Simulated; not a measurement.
# RbBr: varying the input

Aim: change settings of a sound input for RbBr at random, sound and unsound, see how each run ends, and step back from each failure until it runs.

Computed with an electronic-structure code (DFT PBE, scalar-relativistic, plane waves, PAW for the reference; the trials change it, as their inputs show, unless a step's input says otherwise).

5 further runs of the same task are left out: 5 set aside as unsound or not needed.

## (1) The system as given

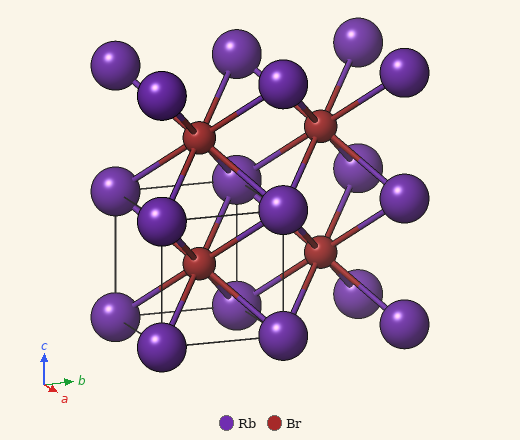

The starting structure, seen slightly off an axis (rubidium purple, bromine red). 1×2×2 cells are drawn. Atoms on the faces are drawn again on the opposite ones.

As a file:

```
Rb Br
1.0
     4.12608    0.00000    0.00000
     0.00000    4.12608    0.00000
     0.00000    0.00000    4.12608
Rb Br
1 1
Direct
  0.00000 0.00000 0.00000
  0.50000 0.50000 0.50000
```

The structure comes from the Materials Project (structure only); it is used as listed.

## (2) The reference input

Contents of input.yaml:

```yaml
crystal:
  lattice:
    - [4.1260773, 0.0, 0.0]
    - [0.0, 4.1260773, 0.0]
    - [0.0, 0.0, 4.1260773]
  atoms:
    - { symbol: Rb, position: [0.0, 0.0, 0.0] }
    - { symbol: Br, position: [0.5, 0.5, 0.5] }
basis:
  ecutwfc: 420
kpoints:
  mp_grid: { grid: [4, 4, 4] }
hamiltonian:
  xc: pbe
scf:
  occupations: { method: gaussian, width: 0.1 }
output:
  forces: true
  stress: true
  eigenvalues: true
```

It was run beforehand and gave: -3026.9745 eV/atom at zero smearing, pressure 0.82 GPa, largest force 0.000 eV/Å, gap on the mesh 4.08 eV, in 7 SCF cycles and 2.4 s.

These settings were drawn at random to show what each does; none of the numbers is a converged property of the crystal. Energies are extrapolated to zero smearing. Many trials also carry a cap on SCF cycles, which stays when other changes are undone.

## (3) Trial 1

input.yaml, as its differences from that of step 2:

```diff
@@ -9,3 +9,4 @@
 basis:
-  ecutwfc: 420
+  ecutwfc: "20 Ry"
+  ecutrho_ratio: 8
 kpoints:
@@ -13,3 +14,3 @@
 hamiltonian:
-  xc: pbe
+  xc: pbesol
 scf:
```

Run with:

```sh
$ dft run input.yaml --threads 1 --pin off --max-ram 1331MiB --backend cpu --events-out ev --progress --plain --runs-dir out
```

Log, cut to the lines that bear on the results:

```text
Warning: basis.ecutwfc = 272.11386245988 eV is below the records' recommended 420 eV, and the density's cutoff is lower with it unless basis.ecutrho_ratio is high enough to keep the records' density cutoff: compare with a run at a higher cutoff
Warning: RAYON_NUM_THREADS=1 ignored (pool sized by the plan → 1); use --threads N
[...]
Pseudopotentials: kind: paw
Pseudopotential: Rb, paw, valence charge 9, recommended cutoff 420 eV (normal), Rb.paw
Pseudopotential: Br, paw, valence charge 7, recommended cutoff 420 eV (normal), Br.paw
Functional definition: PBEsol
[...]
Crystal: 2 atoms, lattice volume = 70.244 Å³
Basis set: ecut = 272.11386245988 eV, 739 PW (Γ), exchange–correlation on 64×64×64 points (8 copies of the dense FFT grid, shifted against one another)
Bands: 12, of which v1, the nominal top of the filled ones, is band 8 counted from 1 (7 counted from 0)
Symmetry: 48 space group operations
Space group: Pm-3m (ITA 221), of the structure as read, at distance tolerance 4.1e-5 Å
k-points: 10 of 64
[...]
SCF iter   1: F=—  HF=-5956.807152 eV  |F-HF|=—  |Δ(HF+E_count)|=         —  Δρ=1.84e-3  dr2=3.27e-3  ethr=1.77e-3  ⟨swp⟩=6.5  Hψ=734  notcnv=0
[...]
SCF iter   6: F=-5956.806891 eV  HF=-5956.806891 eV  |F-HF|=6.91e-9  |Δ(HF+E_count)|=   7.62e-9  Δρ=3.18e-6  dr2=1.51e-8  ethr=1.30e-10  ⟨swp⟩=3.5  Hψ=586  notcnv=0
[...]
SCF converged after 6 iterations
Free energy (F): -5956.806891 eV
[...]
E sigma→0 (E₀):  -5956.806891 eV
Fermi energy:    4.593408 eV
[...]
--- Forces (eV/Å), atoms counted from 1 ---
  atom   1  Rb     0.00000000     0.00000000    -0.00000000
  atom   2  Br     0.00000000    -0.00000000    -0.00000000
[...]
--- Stress (GPa, compression-positive) ---
       -0.585056       0.000000       0.000000
        0.000000      -0.585056       0.000000
        0.000000       0.000000      -0.585056
  P = ⅓ Tr σ = -0.5851 GPa (-5.851 kbar)
--- Band table (eV; the first three rows and the last of 10) ---
  k-point 0: bands = ["-22.3964", "-9.9840", "-6.3836", "-6.3836", "-6.3836", "2.4776", "2.4776", "2.4776", "6.5506", "8.1051", "8.1051", "12.5457"]
[...]
```

It took 3.2 s on 1 thread of an x86-64 CPU, shared host; peak memory 0.29 GiB.

The run converges in 6 SCF iterations on 10 irreducible k-points: pressure -0.59 GPa, gap between the k-points 3.92 eV. It warns that the cutoff lies under the recommended one.

## (4) Trial 2

input.yaml, as its differences from that of step 2:

```diff
@@ -9,3 +9,4 @@
 basis:
-  ecutwfc: 420
+  ecutwfc: "30 Ry"
+  precision: f64
 kpoints:
@@ -13,3 +14,3 @@
 hamiltonian:
-  xc: pbe
+  xc: rpbe
 scf:
```

Run with:

```sh
$ dft run input.yaml --threads 1 --pin off --max-ram 1331MiB --backend cpu --events-out ev --progress --plain --runs-dir out
```

Log, cut to the lines that bear on the results:

```text
Warning: basis.ecutwfc = 408.17079368981996 eV is below the records' recommended 420 eV, and the density's cutoff is lower with it unless basis.ecutrho_ratio is high enough to keep the records' density cutoff: compare with a run at a higher cutoff
Warning: RAYON_NUM_THREADS=1 ignored (pool sized by the plan → 1); use --threads N
[...]
Pseudopotentials: kind: paw
Pseudopotential: Rb, paw, valence charge 9, recommended cutoff 420 eV (normal), Rb.paw
Pseudopotential: Br, paw, valence charge 7, recommended cutoff 420 eV (normal), Br.paw
Functional definition: RPBE
[...]
Crystal: 2 atoms, lattice volume = 70.244 Å³
Basis set: ecut = 408.17079368981996 eV, 1357 PW (Γ), exchange–correlation on 60×60×60 points (8 copies of the dense FFT grid, shifted against one another)
Bands: 12, of which v1, the nominal top of the filled ones, is band 8 counted from 1 (7 counted from 0)
Symmetry: 48 space group operations
Space group: Pm-3m (ITA 221), of the structure as read, at distance tolerance 4.1e-5 Å
k-points: 10 of 64
[...]
SCF iter   1: F=—  HF=-6066.928952 eV  |F-HF|=—  |Δ(HF+E_count)|=         —  Δρ=2.07e-3  dr2=4.15e-3  ethr=1.77e-3  ⟨swp⟩=7.9  Hψ=836  notcnv=0
[...]
SCF iter   6: F=-6066.929226 eV  HF=-6066.929226 eV  |F-HF|=5.45e-9  |Δ(HF+E_count)|=   8.11e-8  Δρ=2.62e-6  dr2=7.06e-9  ethr=2.73e-10  ⟨swp⟩=4.0  Hψ=690  notcnv=0
[...]
SCF converged after 6 iterations
Free energy (F): -6066.929226 eV
[...]
E sigma→0 (E₀):  -6066.929226 eV
Fermi energy:    5.077140 eV
[...]
--- Forces (eV/Å), atoms counted from 1 ---
  atom   1  Rb    -0.00000000     0.00000000    -0.00000000
  atom   2  Br     0.00000000     0.00000000    -0.00000000
[...]
--- Stress (GPa, compression-positive) ---
        2.454286       0.000000       0.000000
        0.000000       2.454286       0.000000
        0.000000       0.000000       2.454286
  P = ⅓ Tr σ = 2.4543 GPa (24.543 kbar)
--- Band table (eV; the first three rows and the last of 10) ---
  k-point 0: bands = ["-22.2893", "-9.6887", "-6.2790", "-6.2790", "-6.2790", "2.7299", "2.7299", "2.7299", "7.2736", "8.6758", "8.6758", "12.8740"]
[...]
```

Wall time 2.6 s (1 thread of an x86-64 CPU, shared host); peak memory 0.29 GiB.

The run converges in 6 SCF iterations on 10 irreducible k-points: pressure 2.45 GPa, gap between the k-points 4.40 eV. It warns that the cutoff lies under the recommended one.

## (5) Trial 3

input.yaml, as its differences from that of step 2:

```diff
@@ -14,4 +14,5 @@
   xc: pbe
+  dispersion: d3bj
 scf:
-  occupations: { method: gaussian, width: 0.1 }
+  occupations: { method: tetrahedron_uncorrected }
 output:
@@ -20 +21,5 @@
   eigenvalues: true
+relax:
+  adjacent_minimum: "off"
+  f_tol: 0.03
+  max_steps: 30
```

Run with:

```sh
$ dft run input.yaml --threads 1 --pin off --max-ram 1331MiB --backend cpu --events-out ev --progress --plain --runs-dir out
```

Log:

```text
Warning: relax: with tetrahedron occupations the Hellmann–Feynman forces and the energy need not agree along the walk (scf.occupations.method in the input reference, under Limitations); prefer a smearing scheme for the relaxation and re-run the relaxed geometry with tetrahedron occupations for the final energies/DOS
Warning: output.stress: scf.convergence.dr2_threshold = 1e-7 eV (the SCF's general default) is looser than the 2e-10 eV advised for a printed stress (1e-10 eV for each atom of the cell: 2). What an SCF threshold leaves in a stress goes as its square root, and in the free energy as the threshold itself, and one threshold admits the most on a small cell: of the crystals measured, under no hybrid functional and no lock of the moments, on runs that ended without the residual-converged pass, on stresses that held no estimate of that error, the worst erred by over 100 MPa in a component at 1e-7 eV an atom and by under 5 at 1e-10. Every solve of this run answers to scf.convergence.dr2_threshold, and the tensor of one is reported: a single SCF on the reported geometry and on this run's grids (its basis.xc_grid and basis.ecutrho_ratio typed), with scf.convergence.dr2_threshold at 2e-10 eV or tighter, prints it and tightens no other solve. Else set scf.convergence.dr2_threshold to 2e-10 eV or tighter. The threshold is an SCF's pass mark: one that does not reach it within its budget of iterations ends unconverged, or closes short of it on a stop that the run arms, and scf.convergence.dr2_threshold's page says what that costs each kind of run
Warning: RAYON_NUM_THREADS=1 ignored (pool sized by the plan → 1); use --threads N
The last accepted step is kept in <dir> (removed where the run ends without a failure and the disk answers)
band count auto-derived: 13 (N_el = 16.0; filled up to band 8; 12 by the electrons, moments and atoms)
Engine: dft, x86_64-unknown-linux-gnu
Pseudopotentials: kind: paw
Pseudopotential: Rb, paw, valence charge 9, recommended cutoff 420 eV (normal), Rb.paw
Pseudopotential: Br, paw, valence charge 7, recommended cutoff 420 eV (normal), Br.paw
Functional definition: PBE
  parameter kappa = 0.804
  parameter beta = 0.06672455060314922
  exchange = pbe_x(kappa = kappa, mu = beta*pi^2/3)
  correlation = pbe_c(beta = beta)
Crystal: 2 atoms, lattice volume = 70.244 Å³
Basis set: ecut = 420 eV, 1357 PW (Γ), exchange–correlation on 60×60×60 points (8 copies of the dense FFT grid, shifted against one another)
Bands: 13, of which v1, the nominal top of the filled ones, is band 8 counted from 1 (7 counted from 0)
Symmetry: 48 space group operations
Space group: Pm-3m (ITA 221), of the structure as read, at distance tolerance 4.1e-5 Å
k-points: 10 of 64
Non-local potential: Rb, projectors of the file, l = 0: 3, l = 1: 2, l = 2: 2
Non-local potential: Br, projectors of the file, l = 0: 2, l = 1: 2, l = 2: 2
PAW form: soft (Blöchl's): semilocal exchange-correlation on the pseudo side does not see the compensation charge
PAW one-centre angular grid: Rb, 110 points (default); XC on 64 Gauss nodes
PAW one-centre angular grid: Br, 110 points (default); XC on 64 Gauss nodes
Initial density: superposition of atomic densities (neutral atoms: chi_scale 0, normalization atom), corrected by the library's trained network
Initial wavefunctions: pseudopotential atomic-orbital guess
Functional: x = pbe(κ = 0.804, μ = 0.2195149727645171), c = pbe(β = 0.06672455060314922)
SCF iter   1: F=—  HF=-6054.408738 eV  |F-HF|=—  |Δ(HF+E_count)|=         —  Δρ=3.37e-4  dr2=8.83e-5  ethr=1.77e-3  ⟨swp⟩=8.7  Hψ=930  notcnv=0
preconditioner: auto → none  [insulator: Δε(μ)=4.079 eV  Ē_g=13.810 eV  n_scr=6 (ndim 8)  ℏωp=16.6 eV  f_vac=0.000  ε∞_Penn≈2.4]
SCF iter   2: F=—  HF=-6054.409267 eV  |F-HF|=—  |Δ(HF+E_count)|=   5.30e-4  Δρ=1.39e-4  dr2=1.02e-5  ethr=5.52e-7  ⟨swp⟩=3.8  Hψ=468  notcnv=0  defer=10
SCF iter   3: F=—  HF=-6054.409333 eV  |F-HF|=—  |Δ(HF+E_count)|=   6.51e-5  Δρ=4.35e-5  dr2=8.40e-7  ethr=6.35e-8  ⟨swp⟩=2.7  Hψ=243  notcnv=0  defer=10
iter 4 did not close the SCF: its close was put off for the readings that it lacked (scf_convergence_deferred on its scf_iter line)
SCF iter   4: F=-6054.409339 eV  HF=-6054.409339 eV  |F-HF|=3.99e-8  |Δ(HF+E_count)|=   6.72e-6  Δρ=6.82e-6  dr2=5.85e-8  ethr=5.25e-9  ⟨swp⟩=3.0  Hψ=271  notcnv=0  defer=10
iter 5 did not close the SCF: its close was put off for the readings that it lacked (scf_convergence_deferred on its scf_iter line)
SCF iter   5: F=-6054.409339 eV  HF=-6054.409339 eV  |F-HF|=1.66e-9  |Δ(HF+E_count)|=   1.78e-8  Δρ=1.46e-6  dr2=1.02e-9  ethr=3.66e-10  ⟨swp⟩=2.8  Hψ=242  notcnv=0  defer=10
SCF iter   6: F=-6054.409339 eV  HF=-6054.409339 eV  |F-HF|=1.82e-12  |Δ(HF+E_count)|=   2.02e-9  Δρ=2.06e-7  dr2=3.86e-11  ethr=6.35e-12  ⟨swp⟩=1.9  Hψ=445  notcnv=0
SCF 1 converged in 6 iterations: F = -6054.409339 eV  dr2 = 3.86e-11
relax step   1: F+E_penalty+E_count = -6054.40933922 eV  Δ(F+E_penalty+E_count) = +0.000e0 eV  max|allowed force component| = 2.136e-31 eV/Å  Δτ_max = 0.0000 Å  (6 SCF iters, accepted)
SCF converged after 6 iterations
Free energy (F): -6054.409339 eV
Harris-Foulkes:  -6054.409339 eV  (|F-HF|=1.82e-12)
Internal energy: -6054.409339 eV  (E = F + TS)
E sigma→0 (E₀):  -6054.409339 eV
Fermi energy:    2.744521 eV
--- Per-component energies (eV) ---
  E_band       = -90.933631
  E_kinetic    = 327.151779
  E_local      = -716.349398  (includes V_loc(G=0)·N_el)
  E_nonlocal   = 243.308602
  E_hartree    = 172.751912
  E_xc         = -396.304324
  E_vxc        = -242.049441  (∫ρ·V_xc dr)
  E_paw        = -4864.565722  (= ΣΔE_a)
  E_vpaw       = -48.498967  (= ΣTr[D̂ρ^β])
  E_aug_tail   = -0.000001  (compensation charges beyond the density's cutoff)
  E_ewald      = -819.941851
  E_disp       = -0.460335  (pairwise vdW)
  E_smearing   = -0.000000  (= −TS)
  E_closure    = 0.000000  (closes the sum)
  Σ components = -6054.409339   (vs F -6054.409339, Δ=0.00e0)
--- Forces (eV/Å), atoms counted from 1 ---
  atom   1  Rb    -0.00000000     0.00000000    -0.00000000
  atom   2  Br     0.00000000    -0.00000000     0.00000000
  max |Σ_I F_I| component: 3.62e-31 eV/Å
--- Stress (GPa, compression-positive) ---
       -0.200168       0.000000       0.000000
        0.000000      -0.200168       0.000000
        0.000000       0.000000      -0.200168
  P = ⅓ Tr σ = -0.2002 GPa (-2.002 kbar)
--- Band table (eV; the first three rows and the last of 10) ---
  k-point 0: bands = ["-22.3653", "-9.8714", "-6.3454", "-6.3454", "-6.3454", "2.5917", "2.5917", "2.5917", "6.8253", "8.3253", "8.3253", "12.6723", "12.6723"]
  k-point 1: bands = ["-22.3551", "-9.8684", "-6.4158", "-6.3219", "-6.3219", "1.6885", "2.5561", "2.5561", "8.1111", "8.7850", "9.5283", "12.4699", "12.4699"]
  k-point 2: bands = ["-22.3449", "-9.8684", "-6.4745", "-6.2980", "-6.2980", "1.0264", "2.5181", "2.5181", "9.6301", "9.8452", "10.3863", "11.4325", "12.5891"]
  k-point 9: bands = ["-22.3082", "-9.5759", "-6.5695", "-6.5695", "-6.5695", "1.4099", "1.4099", "1.4099", "10.9782", "10.9782", "10.9782", "12.1032", "12.1033"]
--- Relaxed structure (1 steps of the walk, 1 accepted, 0 SCFs on fresh bases) ---
  F+E_penalty+E_count = -6054.40933922 eV   max|allowed force component| = 2.136e-31 eV/Å
  atoms:
    - { symbol: Rb, position: [0.0, 0.0, 0.0] }
    - { symbol: Br, position: [0.5, 0.5, 0.5] }
```

Run time: 3.6 s. Hardware: 1 thread of an x86-64 CPU, shared host; peak memory 0.3 GiB.

The relaxation ends after 1 steps and 6 SCF iterations, 0.00 meV per atom under its start, at 35.12 Å³/atom: pressure -0.20 GPa, gap between the k-points 4.08 eV. It warns that forces under tetrahedra are unreliable.

## (6) Trial 4

Contents of input.yaml:

```yaml
crystal:
  lattice:
    - [4.1895067291, 0.189032379, 0.1406777522]
    - [0.189032379, 4.4012059428, -0.0970208649]
    - [0.1406777522, -0.0970208649, 3.9402966511]
  atoms:
    - { symbol: Rb, position: [0.0, 0.0, 0.0] }
    - { symbol: Br, position: [0.5, 0.5, 0.5] }
basis:
  ecutwfc: 420
kpoints:
  mp_grid: { grid: [1, 3, 1] }
  band_path: { path: [VBM, CBM], npoints: 5 }
hamiltonian:
  xc: pw92
scf:
  occupations: { method: gaussian, width: "0.01 Ry" }
  eigensolver: { mixed_precision: false }
  max_iter: 60
output:
  forces: true
  stress: true
  eigenvalues: true
```

Run with:

```sh
$ dft run input.yaml --threads 1 --pin off --max-ram 1331MiB --backend cpu --events-out ev --progress --plain --runs-dir out
```

Log, cut to the lines that bear on the results:

```text
Warning: RAYON_NUM_THREADS=1 ignored (pool sized by the plan → 1); use --threads N
[...]
Pseudopotentials: kind: paw
Pseudopotential: Rb, paw, valence charge 9, recommended cutoff 420 eV (normal), Rb.paw
Pseudopotential: Br, paw, valence charge 7, recommended cutoff 420 eV (normal), Br.paw
Functional definition: SPW92
[...]
Crystal: 2 atoms, lattice volume = 72.382 Å³
Basis set: ecut = 420 eV, 1417 PW (Γ)
Bands: 12, of which v1, the nominal top of the filled ones, is band 8 counted from 1 (7 counted from 0)
Symmetry: 2 space group operations
Space group: P-1 (ITA 2), of the structure as read, at distance tolerance 4.2e-5 Å
k-points: 2 of 3
[...]
SCF iter   1: F=—  HF=-5865.597927 eV  |F-HF|=—  |Δ(HF+E_count)|=         —  Δρ=1.59e-2  dr2=1.88e-1  ethr=1.77e-3  ⟨swp⟩=7.0  Hψ=162  notcnv=0
[...]
SCF iter   6: F=-5865.561503 eV  HF=-5865.561503 eV  |F-HF|=4.19e-10  |Δ(HF+E_count)|=   1.30e-6  Δρ=5.48e-6  dr2=1.01e-8  ethr=6.25e-10  ⟨swp⟩=7.5  Hψ=140  notcnv=0
[...]
NSCF: frozen V_eff on 112 k-points
NSCF: frozen V_eff on 112 k-points
NSCF: frozen V_eff on 112 k-points
NSCF: frozen V_eff on 112 k-points
NSCF: frozen V_eff on 61 k-points
NSCF: frozen V_eff on 14 k-points
NSCF: frozen V_eff on 14 k-points
NSCF: frozen V_eff on 14 k-points
NSCF: frozen V_eff on 14 k-points
NSCF: frozen V_eff on 7 k-points
NSCF: frozen V_eff on 6 k-points
SCF converged after 6 iterations
Free energy (F): -5865.561503 eV
[...]
E sigma→0 (E₀):  -5865.561503 eV
Fermi energy:    4.338045 eV
[...]
--- Forces (eV/Å), atoms counted from 1 ---
  atom   1  Rb     0.00000000     0.00000000     0.00000000
  atom   2  Br     0.00000000     0.00000000     0.00000000
[...]
--- Stress (GPa, compression-positive) ---
       10.911341       0.430222      -0.040036
        0.430222      -3.387952      -0.242339
       -0.040036      -0.242339      15.727357
  P = ⅓ Tr σ = 7.7502 GPa (77.502 kbar)
--- Band table (eV) ---
  k-point 0: bands = ["-22.7228", "-9.9202", "-6.8210", "-6.7281", "-6.6572", "2.1515", "2.4545", "2.8232", "5.8529", "7.5223", "7.9179", "11.3889"]
[...]
```

Run time: 22 s. Hardware: 1 thread of an x86-64 CPU, shared host; peak memory 0.32 GiB.

The run converges in 6 SCF iterations on 2 irreducible k-points: pressure 7.75 GPa, gap between the k-points 3.03 eV.

## (7) Trial 5

Contents of input.yaml:

```yaml
crystal:
  lattice:
    - [4.1260773, 0.0, 0.0]
    - [0.0, 4.1260773, 0.0]
    - [0.0, 0.0, 4.1260773]
  atoms:
    - { symbol: Rb, position: [0.715, 0.373, 0.046] }
    - { symbol: Br, position: [1.215, 0.873, 0.546] }
basis:
  ecutwfc: "0.4 keV"
  precision: f64
kpoints:
  mp_grid: { grid: [4, 4, 4] }
hamiltonian:
  xc: pbe
scf:
  occupations: { method: methfessel_paxton, width: "0.01 Ry" }
  max_iter: 57
output:
  forces: true
  stress: true
  eigenvalues: true
magnetization:
  spin_polarized: true
  initial_magnetization: 2.0
```

Run with:

```sh
$ dft run input.yaml --threads 1 --pin off --max-ram 1331MiB --backend cpu --events-out ev --progress --plain --runs-dir out
```

Log:

```text
Error: YAML parse error: error: line 10 column 12: unknown unit factor `keV`
  --> <input>:10:12
   |
 8 |     - { symbol: Br, position: [1.215, 0.873, 0.546] }
 9 | basis:
10 |   ecutwfc: "0.4 keV"
   |            ^ unknown unit factor `keV`
11 |   precision: f64
12 | kpoints:
   |
```

Run time: 0.08 s. Hardware: 1 thread, shared host; peak memory 0.05 GiB.

The program refuses the input.

[end of part 1 of 2]
